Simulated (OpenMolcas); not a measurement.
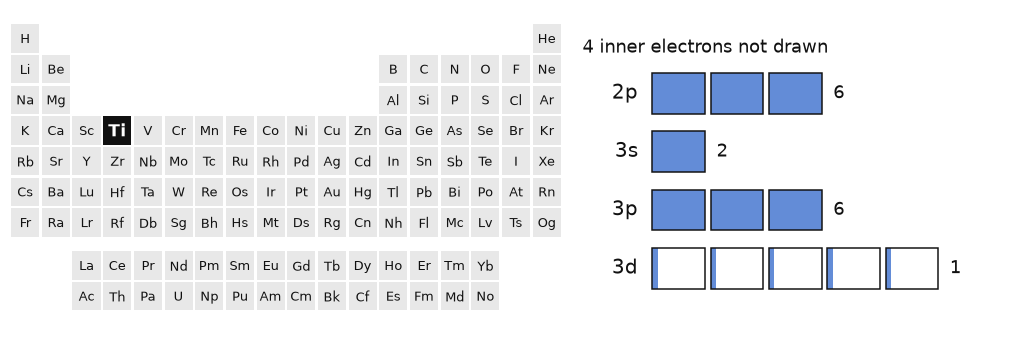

Figure 1. Left, the place of titanium in the periodic table; right, the outer shells of the leading configuration of the lowest level: a box for each of the 2l + 1 orbitals, shaded by the share of the shell that is filled, with the electron count at the right.

**Multiconfigurational calculation, with input and output: Ti³⁺**

Ti³⁺, among 6 point charges of −1 e at 2.03 Å, trigonal prism (D3h), axial distortion 0.93, whose field is part of the energies. Computed at this level: state-averaged SS-CASPT2, IPEA shift 0.25, imaginary shift 0.1 hartree, closed shells 3s 3p correlated, active space 1 electron in the shell 3d, basis ANO-RCC-VDZP, DKH2 scalar Hamiltonian, spin-orbit coupling by RASSI with atomic mean-field integrals (OpenMolcas).

### The input
```
&GATEWAY
Coord
1

Ti 0.0 0.0 0.0
Basis=ANO-RCC-VDZP
Group=NoSym
NoMove
AngMom=0.0 0.0 0.0
AMFI
XField
6 Angstrom 0
1.451940 0.000000 1.418721 -1.000000
-0.725970 1.257417 1.418721 -1.000000
-0.725970 -1.257417 1.418721 -1.000000
1.451940 0.000000 -1.418721 -1.000000
-0.725970 1.257417 -1.418721 -1.000000
-0.725970 -1.257417 -1.418721 -1.000000
&SEWARD
&RASSCF
FileOrb=start.orb
Symmetry=1
Spin=2
nActEl=1 0 0
Inactive=9
Ras2=5
CIRoot=5 5 1
SDav=5
CIMx=300
Iter=120 100
PrWF=0.3
OrbListing=Nothing
MaxOrb=0
>>> COPY $Project.JobIph JOB001
&RASSI
NrOfJobIphs=1 5
1 2 3 4 5
IphNames
JOB001
EJob
SpinOrbit
DIPRint=1.0
SOCoupling=1000.0
Subsets=2
Property=9
'ANGMOM' 1 'ANGMOM' 2 'ANGMOM' 3 'MLTPL  1' 1 'MLTPL  1' 2 'MLTPL  1' 3
'AMFI' 1 'AMFI' 2 'AMFI' 3
SOProperty=3
'ANGMOM' 1 'ANGMOM' 2 'ANGMOM' 3
>>> COPY JOB001 $Project.JobIph
&CASPT2
Multistate=5 1 2 3 4 5
NoMult
Frozen=5
IPEA=0.25
Imaginary=0.1
MaxIter=60
WThr=0.0 0.3 0.05
PrWF=0.5
NoMix
```

The file start.orb holds starting orbitals from an earlier step. A driver script formed the levels outside the program, from RASSI's spin-orbit matrix and the CASPT2 energies (for multi-state variants, the effective Hamiltonian), averaged over the components of each term or state. The log and the time are those of the CASPT2 step.

Hardware: 1 thread of Arm Neoverse V1, 24 GiB of memory available, shared host.

Run as:
```bash
OMP_NUM_THREADS=1 MOLCAS_MEM=1689 MOLCAS_PROJECT=a pymolcas a.inp > a.log  # once for each step of the input, in one work folder
```

### Log (extracts)
```
--- CASPT2 ---
Orbital specifications:
      -----------------------

      Symmetry species                           1
                                                 a
      Frozen orbitals                            5
      Inactive orbitals                          4
      Active orbitals                            5
      Secondary orbitals                        20
      Deleted orbitals                           0
      Number of basis functions                 34
Type of calculation                        SS-CASPT2
      Fock operator                              state-specific
      IPEA shift                                 0.25
      Real shift                                 0.00
      Imaginary shift                            0.10
      The input orbitals will be transformed to quasi-canonical
Reference energy:        -855.7886282853
      E2 (Non-variational):      -0.2085046206
      Shift correction:          -0.0000859384
      E2 (Variational):          -0.2085905590
      Total energy:            -855.9972188443
      Residual norm:              0.0000009089
      Reference weight:           0.96081
      Contributions to the CASPT2 correlation energy
      Active & Virtual Only:          0.0000000002
      One Inactive Excited:          -0.0398494863
      Two Inactive Excited:          -0.1686551345
Reference energy:        -855.7886282850
      E2 (Non-variational):      -0.2090228758
      Shift correction:          -0.0000866976
      E2 (Variational):          -0.2091095735
      Total energy:            -855.9977378585
      Residual norm:              0.0000009191
      Reference weight:           0.96061
      Contributions to the CASPT2 correlation energy
      Active & Virtual Only:          0.0000000002
      One Inactive Excited:          -0.0403506342
      Two Inactive Excited:          -0.1686722419
::    CASPT2 Root  1     Total energy:   -855.99721884
::    CASPT2 Root  2     Total energy:   -855.99773786
::    CASPT2 Root  3     Total energy:   -855.97893078
::    CASPT2 Root  4     Total energy:   -855.97140603
::    CASPT2 Root  5     Total energy:   -855.97140595
```

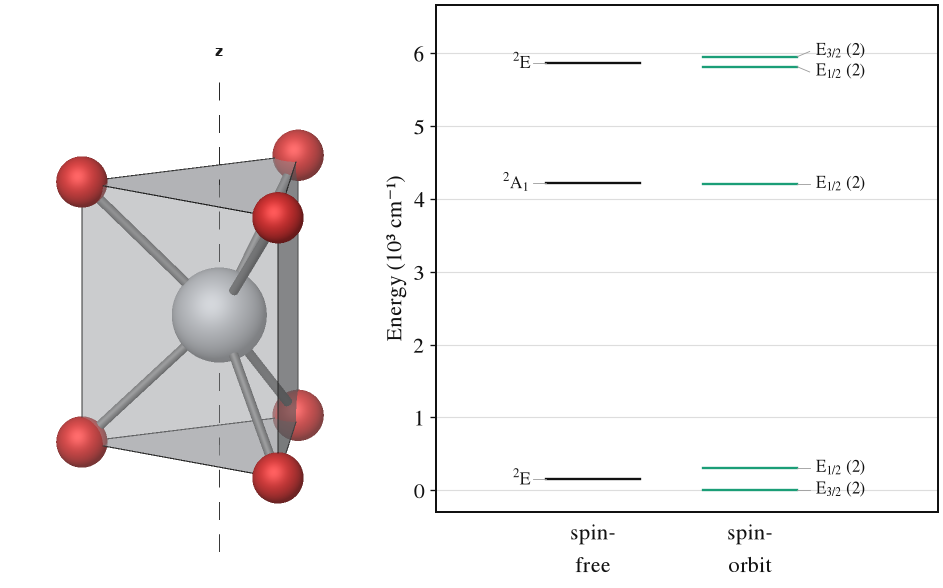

Figure 2. Ti³⁺ (3d) among 6 point charges of −1 e at 2.03 Å, arranged as: trigonal prism (D3h), axial distortion 0.93, with its levels. Labels give the representation in O, Td, D4 or D3 as the site allows (double group for half-integer spin) where it could be assigned and, in brackets, the degeneracy; spin-free states, where drawn, share the zero of the spin-orbit levels. The ground level is E₃/₂, a Kramers doublet, 100 % from states of spin multiplicity 2. Its principal g values are 0.00, 0.00 and 1.99, easy-axis. The next level lies at 298 cm⁻¹ (E₁/₂). The lowest spin-free state is ²E, from the free-ion D term; of the same spin there follow at 4,070 cm⁻¹ (²A₁) and 5,720 cm⁻¹ (²E) above it.

### Summary

| quantity | value |
| --- | --- |
| outcome | converged |
| energy of the lowest spin-free term | −855.99748 hartree |
| energy of the lowest spin-orbit level | −855.99817 hartree |
| CASPT2 correlation energy | −0.2089 hartree |
| largest spread among components of a term | 113.9 cm⁻¹ |
| lowest reference weight | 0.961 |
| wall time | 0.57 s |

### Notes

The components of ²E, which symmetry makes degenerate, are split by 114 cm⁻¹ in CASPT2. This is an artefact; the levels of such states rest on averages and are uncertain by about as much. Caveats: point charges lack covalency, field too small at true ligand charges.
